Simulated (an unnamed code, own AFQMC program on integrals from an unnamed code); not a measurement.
# MnSi+ (singlet): quantum Monte Carlo beside coupled cluster at distance Mn1–Si2 = 1.818 Å, def2-TZVP

How near does AFQMC come to the top of the ladder for MnSi+ (singlet)?

Computed with the unnamed code, Gaussian basis, and an in-house AFQMC program on its integrals; all values are calculated. Level: def2-TZVP, frozen cores.

The runs, in order: CCSD(T) on RHF; PBE (unrestricted); CCSDT(Q) on RHF; r2SCAN (unrestricted); PBE0 (unrestricted); B3LYP (unrestricted); wB97M-V (unrestricted); B2PLYP (unrestricted); Phaseless AFQMC, CISD trial on RHF; UHF; CCSD(T) on UHF; CCSDT(Q) on UHF.

40 further runs of the same task are left out: 2 for a known fault of the program, 20 that didn't finish, 18 set aside as unsound or not needed.

### 1 The system

The geometry derives from a PBE0/def2-TZVP stationary point (not a proven minimum). One bond is set to the value named and the two fragments are kept rigid.

2 atoms, charge 1, spin multiplicity 1.

Atoms are counted from 1 here; the program's logs count them from 0.

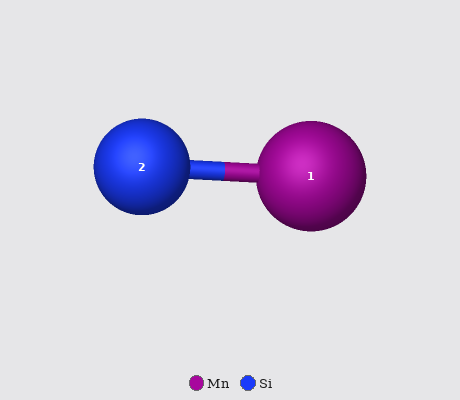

The geometry (manganese purple, silicon blue); atoms are numbered from 1 in the order of the file.

Geometry (Å):

```xyz
2

Mn    0.00000    0.00000    0.00000
Si    0.00000    0.00000    1.81800
```

### 2 CCSD(T) on RHF

Input file in.yaml:

```yaml
crystal:
  periodic: [false, false, false]
  atoms:
    - {symbol: Mn, position_ang: [0.000000, 0.000000, 0.000000]}
    - {symbol: Si, position_ang: [0.000000, 0.000000, 1.818000]}
basis:
  gaussian: {orbitals: def2-TZVP}
total_charge: 1
magnetization: {spin_polarized: false}
correlation: {method: ccsd_t, electrons: outside_noble_gas, hamiltonian_folder: ham}
```

On the command line:

```
$ dft run in.yaml --threads 1 --pin off --events-out ev --progress --plain --max-ram 16896MiB --backend cuda --devices 0, --max-vram 18GiB
```

The log of the run, cut to the lines that bear on the results:

```text
Functional definition: HF
  name "HF"
  cite "Fock, Z. Phys. 61, 126 (1930) doi:10.1007/BF01340294"
  parent pbe
[...]
644 factors; integrals over basis functions are off by at most 1.1e-3 eV
[...]
mean field -39133.06581946 eV, -1438.1136435206 hartree, gradient 2.4e-6 eV, S^2 0.000000; 27 other end points of the search recorded, 0 dependent functions left out; unrestricted orbitals would lower it
[...]
determinant -39133.06581946 eV, -1438.1136435206 hartree, with singles and doubles -39143.32260823 eV, -1438.4905735556 hartree
determinant -39132.82189902 eV, -1438.1046796094 hartree, with singles and doubles -39143.44639766 eV, -1438.4951227332 hartree
determinant -39132.72739358 eV, -1438.1012065989 hartree, with singles and doubles -39143.16250907 eV, -1438.4846900198 hartree
determinant -39132.66147777 eV, -1438.0987842374 hartree, with singles and doubles -39143.43803199 eV, -1438.4948153003 hartree
determinant -39131.43958371 eV, -1438.0538804588 hartree, with singles and doubles -39139.68192141 eV, -1438.3567807824 hartree
determinant -39130.90954790 eV, -1438.0344020023 hartree, with singles and doubles -39139.26717042 eV, -1438.3415389648 hartree
determinant -39130.44534763 eV, -1438.0173429569 hartree, with singles and doubles -39138.07604125 eV, -1438.2977657751 hartree
determinant -39130.37283056 eV, -1438.0146780037 hartree, with singles and doubles -39137.95206241 eV, -1438.2932096369 hartree
determinant -39129.87470141 eV, -1437.9963720951 hartree, with singles and doubles -39139.16152561 eV, -1438.3376565895 hartree
determinant -39129.77293607 eV, -1437.9926322879 hartree, with singles and doubles -39136.93263539 eV, -1438.2557463850 hartree
determinant -39129.61436302 eV, -1437.9868048356 hartree, with singles and doubles -39138.72151170 eV, -1438.3214863769 hartree
determinant -39133.06581946 eV, -1438.1136435206 hartree, with singles and doubles -39143.58525063 eV, -1438.5002254855 hartree
determinant -39132.82189902 eV, -1438.1046796094 hartree, with singles and doubles -39143.57017891 eV, -1438.4996716102 hartree
determinant -39132.72739358 eV, -1438.1012065989 hartree, with singles and doubles -39143.66634607 eV, -1438.5032056880 hartree
determinant -39132.66147777 eV, -1438.0987842374 hartree, with singles and doubles -39143.44494887 eV, -1438.4950694912 hartree
[...]
unrestricted determinant -39136.93891945 eV, -1438.2559773197 hartree, S^2 3.4775
14 core orbitals not correlated: weight in the atoms' cores, before any rotation towards them, 0.999 or more for the frozen orbitals, at most 0.001 for the correlated occupied ones
reference -39132.66147777 eV, -1438.0987842374 hartree; 5, 5 occupied and 63, 63 virtual orbitals, 644 factors
second order -12.26965916 eV of doubles, -0.00000000 eV of singles
cycle   1  -10.78346438 eV  change    6.7e-6 eV  update   5.6e-6
[...]
cycle   4  -10.78347821 eV  change   -1.5e-6 eV  update   1.4e-6
perturbative correction -0.90836427 eV, -0.0333817712 hartree
WARN: the results are in doubt because among natural orbitals full CI differs from the method by -0.285 eV
Total energy: -39144.35332025 eV, -1438.5284515236 hartree
In doubt: among natural orbitals full CI differs from the method by -0.285 eV
```

Wall time 9 s (1 × NVIDIA H100 80GB HBM3 with 1 thread of AMD EPYC 7R13 (Zen 3), shared host); peak host memory 0.82 GiB.

From the report: correlation -11.6918 eV; T1 0.119; largest double amplitude 0.12. Mind the lines of doubt at the end of the log.

This run also writes the integrals to the folder ham.

### 3 PBE (unrestricted)

Edit in.yaml of step 2 so:

```diff
@@ -8,3 +8,4 @@
 total_charge: 1
-magnetization: {spin_polarized: false}
-correlation: {method: ccsd_t, electrons: outside_noble_gas, hamiltonian_folder: ham}
+magnetization: {spin_polarized: true, initial_magnetization: 0}
+hamiltonian: {xc: {name: PBE}}
+output: {orbitals: {seedname: orbitals}}
```

On the command line:

```
$ dft run in.yaml --threads 1 --pin off --events-out ev --progress --plain --max-ram 5632MiB --backend cpu
```

The log of the run, cut to the lines that bear on the results:

```text
Functional definition: PBE
  name "PBE"
  cite "Perdew, Burke & Ernzerhof, Phys. Rev. Lett. 77, 3865 (1996) doi:10.1103/PhysRevLett.77.3865"
  parent pbe
[...]
694 factors; their error is unknown
[...]
mean field -39176.37267130 eV, -1439.7051409712 hartree, gradient 7.0e-6 eV, S^2 1.000279; 4 other end points of the search recorded, 0 dependent functions left out
reference -39176.37270199 eV, -1439.7051420990 hartree; 19, 19 occupied and 63, 63 virtual orbitals, 694 factors
Total energy: -39176.37270199 eV, -1439.7051420990 hartree
```

Run time: 17 s. Hardware: 1 thread of AMD EPYC 7R13 (Zen 3), shared host; peak memory 0.68 GiB.

From the report: ⟨S²⟩ of the determinant 1.000 (pure singlet: 0.00). The determinant is far from a pure spin state, so its energy mixes those of several spin states (harmless only where they are near-degenerate, as at dissociation).

### 4 CCSDT(Q) on RHF

Input file in.yaml:

```yaml
crystal:
  periodic: [false, false, false]
  atoms:
    - {symbol: Mn, position_ang: [0.000000, 0.000000, 0.000000]}
    - {symbol: Si, position_ang: [0.000000, 0.000000, 1.818000]}
basis:
  gaussian: {orbitals: def2-TZVP}
total_charge: 1
magnetization: {spin_polarized: false}
correlation: {method: ccsdt_q, electrons: outside_noble_gas}
```

On the command line:

```
$ dft run in.yaml --threads 1 --pin off --events-out ev --progress --plain --max-ram 16896MiB --backend cuda --devices 0, --max-vram 18GiB
```

The log of the run, cut to the lines that bear on the results:

```text
Functional definition: HF
  name "HF"
  cite "Fock, Z. Phys. 61, 126 (1930) doi:10.1007/BF01340294"
  parent pbe
[...]
1112 factors; integrals over basis functions are off by at most 1.7e-7 eV
[...]
mean field -39133.06585437 eV, -1438.1136448033 hartree, gradient 2.5e-6 eV, S^2 0.000000; 27 other end points of the search recorded, 0 dependent functions left out; unrestricted orbitals would lower it
[...]
determinant -39133.06585437 eV, -1438.1136448033 hartree, with singles and doubles -39143.32325909 eV, -1438.4905974742 hartree
determinant -39132.82193500 eV, -1438.1046809319 hartree, with singles and doubles -39143.44691778 eV, -1438.4951418473 hartree
determinant -39132.72741859 eV, -1438.1012075179 hartree, with singles and doubles -39143.16514282 eV, -1438.4847868084 hartree
[...]
determinant -39132.66151464 eV, -1438.0987855925 hartree, with singles and doubles -39143.44497784 eV, -1438.4950705558 hartree
[...]
determinant -39132.25388719 eV, -1438.0838055599 hartree, with singles and doubles -39143.38366912 eV, -1438.4928175019 hartree
determinant -39132.25388719 eV, -1438.0838055599 hartree, with singles and doubles -39143.34718132 eV, -1438.4914765997 hartree
[...]
unrestricted determinant -39136.93894583 eV, -1438.2559782894 hartree, S^2 3.4775
14 core orbitals not correlated: weight in the atoms' cores, before any rotation towards them, 0.999 or more for the frozen orbitals, at most 0.001 for the correlated occupied ones
reference -39132.66151464 eV, -1438.0987855925 hartree; 5, 5 occupied and 63, 63 virtual orbitals, 1112 factors
second order -12.26966175 eV of doubles, -0.00000000 eV of singles
cycle   1  -8.35329143 eV  change     3.9e0 eV  update   3.6e-1
[...]
cycle  42  -11.72482690 eV  change   -7.0e-7 eV  update   3.9e-7
perturbative correction -0.45616317 eV, -0.0167636874 hartree
Total energy: -39144.84250472 eV, -1438.5464287211 hartree
```

Run time: 18 s. Hardware: 1 × NVIDIA H100 80GB HBM3 with 1 thread of AMD EPYC 7R13 (Zen 3), shared host; peak host memory 0.84 GiB.

From the report: correlation -12.1810 eV; T1 0.119; largest double amplitude 0.26.

### 5 r2SCAN (unrestricted)

Edit in.yaml of step 4 so:

```diff
@@ -8,3 +8,3 @@
 total_charge: 1
-magnetization: {spin_polarized: false}
-correlation: {method: ccsdt_q, electrons: outside_noble_gas}
+magnetization: {spin_polarized: true, initial_magnetization: 0}
+hamiltonian: {xc: {name: r2SCAN}}
```

On the command line:

```
$ dft run in.yaml --threads 1 --pin off --events-out ev --progress --plain --max-ram 5632MiB --backend cpu
```

The log of the run, cut to the lines that bear on the results:

```text
Functional definition: r2SCAN
  name "r2SCAN"
  cite "Furness, Kaplan, Ning, Perdew & Sun, J. Phys. Chem. Lett. 11, 8208 (2020) doi:10.1021/acs.jpclett.0c02405"
  cite "Furness, Kaplan, Ning, Perdew & Sun, J. Phys. Chem. Lett. 11, 9248 (2020) doi:10.1021/acs.jpclett.0c03077"
  parent r2scan
[...]
694 factors; their error is unknown
[...]
mean field -39184.82698248 eV, -1440.0158311766 hartree, gradient 5.3e-6 eV, S^2 1.316321; 14 other end points of the search recorded, 0 dependent functions left out
reference -39184.82699550 eV, -1440.0158316549 hartree; 19, 19 occupied and 63, 63 virtual orbitals, 694 factors
Total energy: -39184.82699550 eV, -1440.0158316549 hartree
```

Run time: 79 s. Hardware: 1 thread of AMD EPYC 7R13 (Zen 3), shared host; peak memory 0.68 GiB.

From the report: ⟨S²⟩ of the determinant 1.316 (pure singlet: 0.00). The determinant is far from a pure spin state, so its energy mixes those of several spin states (harmless only where they are near-degenerate, as at dissociation).

### 6 PBE0 (unrestricted)

Edit in.yaml of step 5 so:

```diff
@@ -9,2 +9,3 @@
 magnetization: {spin_polarized: true, initial_magnetization: 0}
-hamiltonian: {xc: {name: r2SCAN}}
+hamiltonian: {xc: {name: PBE0}}
+output: {orbitals: {seedname: orbitals}}
```

Same command.

The log of the run, cut to the lines that bear on the results:

```text
Functional definition: PBE0
  name "PBE0"
  cite "Adamo & Barone, J. Chem. Phys. 110, 6158 (1999) doi:10.1063/1.478522"
  cite "Perdew, Burke & Ernzerhof, Phys. Rev. Lett. 77, 3865 (1996) doi:10.1103/PhysRevLett.77.3865"
  parent pbe
[...]
778 factors; their error is unknown
[...]
mean field -39176.40687134 eV, -1439.7063977993 hartree, gradient 8.4e-6 eV, S^2 1.784272; 17 other end points of the search recorded, 0 dependent functions left out
reference -39176.40689694 eV, -1439.7063987403 hartree; 19, 19 occupied and 63, 63 virtual orbitals, 778 factors
Total energy: -39176.40689694 eV, -1439.7063987403 hartree
```

Run time: 27 s. Hardware: 1 thread of AMD EPYC 7R13 (Zen 3), shared host; peak memory 1.5 GiB.

From the report: ⟨S²⟩ of the determinant 1.784 (pure singlet: 0.00). The determinant is far from a pure spin state, so its energy mixes those of several spin states (harmless only where they are near-degenerate, as at dissociation).

### 7 B3LYP (unrestricted)

Edit in.yaml of step 6 so:

```diff
@@ -9,3 +9,2 @@
 magnetization: {spin_polarized: true, initial_magnetization: 0}
-hamiltonian: {xc: {name: PBE0}}
-output: {orbitals: {seedname: orbitals}}
+hamiltonian: {xc: {name: B3LYP}}
```

Same command.

The log of the run, cut to the lines that bear on the results:

```text
Functional definition: B3LYP
  name "B3LYP"
  cite "Stephens, Devlin, Chabalowski & Frisch, J. Phys. Chem. 98, 11623 (1994) doi:10.1021/j100096a001"
  cite "Becke, Phys. Rev. A 38, 3098 (1988) doi:10.1103/PhysRevA.38.3098"
  cite "Lee, Yang & Parr, Phys. Rev. B 37, 785 (1988) doi:10.1103/PhysRevB.37.785"
  cite "Vosko, Wilk & Nusair, Can. J. Phys. 58, 1200 (1980) doi:10.1139/p80-159"
[...]
748 factors; their error is unknown
[...]
mean field -39187.12809701 eV, -1440.1003955758 hartree, gradient 1.9e-5 eV, S^2 1.508262; 27 other end points of the search recorded, 0 dependent functions left out
reference -39187.12828090 eV, -1440.1004023336 hartree; 19, 19 occupied and 63, 63 virtual orbitals, 748 factors
Total energy: -39187.12828090 eV, -1440.1004023336 hartree
```

Wall time 52 s (1 thread of AMD EPYC 7R13 (Zen 3), shared host); peak memory 1.5 GiB.

From the report: ⟨S²⟩ of the determinant 1.508 (pure singlet: 0.00). The determinant is far from a pure spin state, so its energy mixes those of several spin states (harmless only where they are near-degenerate, as at dissociation).

### 8 wB97M-V (unrestricted)

Edit in.yaml of step 7 so:

```diff
@@ -9,2 +9,3 @@
 magnetization: {spin_polarized: true, initial_magnetization: 0}
-hamiltonian: {xc: {name: B3LYP}}
+hamiltonian: {xc: {name: wB97M-V}}
+output: {orbitals: {seedname: orbitals}}
```

Same command.

The log of the run, cut to the lines that bear on the results:

```text
Functional definition: wB97M-V
  name "wB97M-V"
  cite "Mardirossian & Head-Gordon, J. Chem. Phys. 144, 214110 (2016) doi:10.1063/1.4952647"
  cite "Becke, J. Chem. Phys. 107, 8554 (1997) doi:10.1063/1.475007"
  cite "Vydrov & Van Voorhis, J. Chem. Phys. 133, 244103 (2010) doi:10.1063/1.3521275"
  # Of w^i u^j: cxij and so on, Table III.
[...]
  gx(w, u) = 1 - cx + cx01*u + cx10*w
  gss(w, u) = css00 + css04*u^4 + css10*w + css20*w^2 + css43*w^4*u^3
  gos(w, u) = cos00 + cos10*w + (cos20 + cos21*u)*w^2 + (cos60 + cos61*u)*w^6
[...]
      + integral(e_c_pw_mod_opposite_spin*gos(b97_w_opposite, b97_u_opposite)) + vv10(b, c)
724 factors; their error is unknown
128 factors; integrals over basis functions are off by at most 9.2e-5 eV
[...]
mean field -39183.16842973 eV, -1439.9548804871 hartree, gradient 1.1e-5 eV, S^2 1.626621; 20 other end points of the search recorded, 0 dependent functions left out
reference -39183.16846685 eV, -1439.9548818513 hartree; 19, 19 occupied and 63, 63 virtual orbitals, 724 factors
Total energy: -39183.16846685 eV, -1439.9548818513 hartree
```

Run time: 1.8 min. Hardware: 1 thread of AMD EPYC 7R13 (Zen 3), shared host; peak memory 1.5 GiB.

From the report: ⟨S²⟩ of the determinant 1.627 (pure singlet: 0.00). The determinant is far from a pure spin state, so its energy mixes those of several spin states (harmless only where they are near-degenerate, as at dissociation).

### 9 B2PLYP (unrestricted)

Edit in.yaml of step 8 so:

```diff
@@ -9,3 +9,3 @@
 magnetization: {spin_polarized: true, initial_magnetization: 0}
-hamiltonian: {xc: {name: wB97M-V}}
-output: {orbitals: {seedname: orbitals}}
+hamiltonian: {xc: {name: B2PLYP}}
+correlation: {electrons: outside_noble_gas}
```

The command is unchanged.

The log of the run, cut to the lines that bear on the results:

```text
Functional definition: B2PLYP
  name "B2PLYP"
  cite "Grimme, J. Chem. Phys. 124, 034108 (2006) doi:10.1063/1.2148954"
  cite "Becke, Phys. Rev. A 38, 3098 (1988) doi:10.1103/PhysRevA.38.3098"
  cite "Lee, Yang & Parr, Phys. Rev. B 37, 785 (1988) doi:10.1103/PhysRevB.37.785"
[...]
644 factors; integrals over basis functions are off by at most 1.1e-3 eV
[...]
mean field -39171.72413327 eV, -1439.5343103495 hartree, gradient 1.6e-6 eV, S^2 2.568146; 19 other end points of the search recorded, 0 dependent functions left out
14 core orbitals not correlated: weight in the atoms' cores, before any rotation towards them, 0.998 or more for the frozen orbitals, at most 0.001 for the correlated occupied ones
reference -39171.72424885 eV, -1439.5343145969 hartree; 5, 5 occupied and 63, 63 virtual orbitals, 644 factors
second order -10.62466046 eV of doubles, -0.00000000 eV of singles
Total energy: -39174.59290717 eV, -1439.6397358459 hartree
```

Wall time 65 s (1 thread of AMD EPYC 7R13 (Zen 3), shared host); peak memory 1.5 GiB.

From the report: ⟨S²⟩ of the determinant 2.568 (pure singlet: 0.00). The determinant is far from a pure spin state, so its energy mixes those of several spin states (harmless only where they are near-degenerate, as at dissociation).

### 10 Phaseless AFQMC, CISD trial on RHF

It reads the integrals that the CCSD(T) run on this determinant wrote.

On the command line:

```
$ afqmc ham --method phaseless --trial cisd --walkers 4000 --populations 20 --least-time 60 --time-step 0.005 --steps-per-block 50 --equilibration-blocks 40 --max-blocks 4000 --target-error 0.00019 --factor-cut 1e-05 --seed 9179 --release-times 0.24,0.6,1.2,2,3,4.2 --release-step 0.04 --release-every 3 --taylor-order 6
```

The log of the run:

```text
orbitals 68  electrons 5 5  factors 556 of 644
reference energy -1438.09878424 Eh
CCSD correlation -0.39628576 Eh in 23 cycles, weight of the determinant in the CISD state 0.6296
energy of the start -1438.495061 Eh
 block  time / (1/Eh)  mean weight  energy / Eh
     1     0.250  0.9997  -1438.489831
     2     0.500  1.0003  -1438.496599
     3     0.750  0.9998  -1438.502380
     4     1.000  1.0003  -1438.507671
     5     1.250  1.0000  -1438.511267
     6     1.500  0.9998  -1438.513236
     7     1.750  0.9999  -1438.515984
     8     2.000  0.9998  -1438.518646
     9     2.250  1.0001  -1438.523027
    10     2.500  1.0001  -1438.521280
    15     3.750  0.9999  -1438.526982
    22     5.500  1.0001  -1438.533080
    29     7.250  0.9996  -1438.533924
    36     9.000  1.0003  -1438.536177
    43    10.750  1.0001  -1438.526145
    50    12.500  0.9999  -1438.527777
    57    14.250  0.9996  -1438.528388
    64    16.000  0.9995  -1438.533122
    71    17.750  1.0002  -1438.526416
    78    19.500  1.0000  -1438.527415
    85    21.250  1.0001  -1438.529447
    92    23.000  0.9999  -1438.526278
    99    24.750  1.0001  -1438.524416
   106    26.500  1.0001  -1438.533350
   113    28.250  0.9999  -1438.528202
   120    30.000  0.9996  -1438.531035
   127    31.750  1.0001  -1438.528500
   134    33.500  1.0001  -1438.532132
   141    35.250  0.9997  -1438.530185
   148    37.000  0.9999  -1438.530683
   155    38.750  1.0005  -1438.541589
   162    40.500  1.0001  -1438.530037
   169    42.250  0.9998  -1438.525751
   176    44.000  0.9997  -1438.531185
   183    45.750  0.9994  -1438.529652
   190    47.500  0.9996  -1438.528596
   197    49.250  0.9999  -1438.526907
   204    51.000  1.0001  -1438.532017
   211    52.750  0.9997  -1438.523793
   218    54.500  0.9997  -1438.532898
   225    56.250  0.9996  -1438.533144
   232    58.000  0.9999  -1438.532592
   239    59.750  1.0001  -1438.533887
   246    61.500  1.0002  -1438.527386
   253    63.250  1.0000  -1438.525895
   260    65.000  1.0003  -1438.530932
   267    66.750  1.0010  -1438.530119
   274    68.500  1.0003  -1438.529490
   281    70.250  1.0004  -1438.541089
   288    72.000  0.9994  -1438.523968
error from the spread of 20 populations
released: time / (1/Eh)  energy / Eh  error  mean overlap
  0.24  -1438.532347  0.000343  0.9972
  0.60  -1438.534298  0.000507  0.9962
  1.20  -1438.536688  0.000633  0.9960
  2.00  -1438.539370  0.001032  0.9925
  3.00  -1438.537840  0.002057  1.0019
  4.20  -1438.539368  0.002471  1.0238
energy -1438.529665 +/- 0.000458 Eh
```

Energy -39144.3863 ± 0.0125 eV. Caveats: constraint bias not in the error; error above the target; large difference.

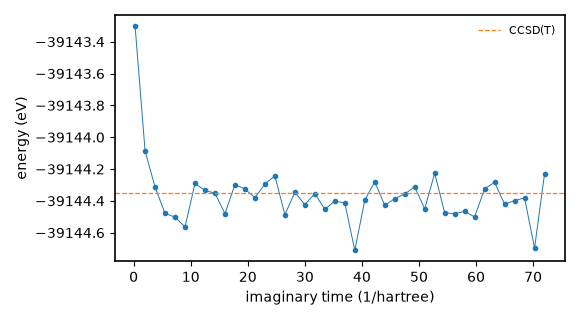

Block energies along the walk.

### 11 UHF

Edit in.yaml of step 9 so:

```diff
@@ -9,3 +9,3 @@
 magnetization: {spin_polarized: true, initial_magnetization: 0}
-hamiltonian: {xc: {name: B2PLYP}}
-correlation: {electrons: outside_noble_gas}
+hamiltonian: {xc: hf}
+output: {orbitals: {seedname: orbitals}}
```

On the command line:

```
$ dft run in.yaml --threads 1 --pin off --events-out ev --progress --plain --max-ram 16896MiB --backend cuda --devices 0, --max-vram 18GiB
```

The log of the run, cut to the lines that bear on the results:

```text
Functional definition: HF
  name "HF"
  cite "Fock, Z. Phys. 61, 126 (1930) doi:10.1007/BF01340294"
  parent pbe
[...]
644 factors; integrals over basis functions are off by at most 1.1e-3 eV
[...]
mean field -39136.93891945 eV, -1438.2559773198 hartree, gradient 4.2e-6 eV, S^2 3.477508; 22 other end points of the search recorded, 0 dependent functions left out
reference -39136.93891945 eV, -1438.2559773198 hartree; 19, 19 occupied and 63, 63 virtual orbitals, 644 factors
Total energy: -39136.93891945 eV, -1438.2559773198 hartree
```

Run time: 9.5 s. Hardware: 1 × NVIDIA H100 80GB HBM3 with 1 thread of AMD EPYC 7R13 (Zen 3), shared host; peak host memory 1.5 GiB.

From the report: ⟨S²⟩ of the determinant 3.478 (pure singlet: 0.00). The determinant is far from a pure spin state, so its energy mixes those of several spin states (harmless only where they are near-degenerate, as at dissociation).

[end of part 1 of 2]
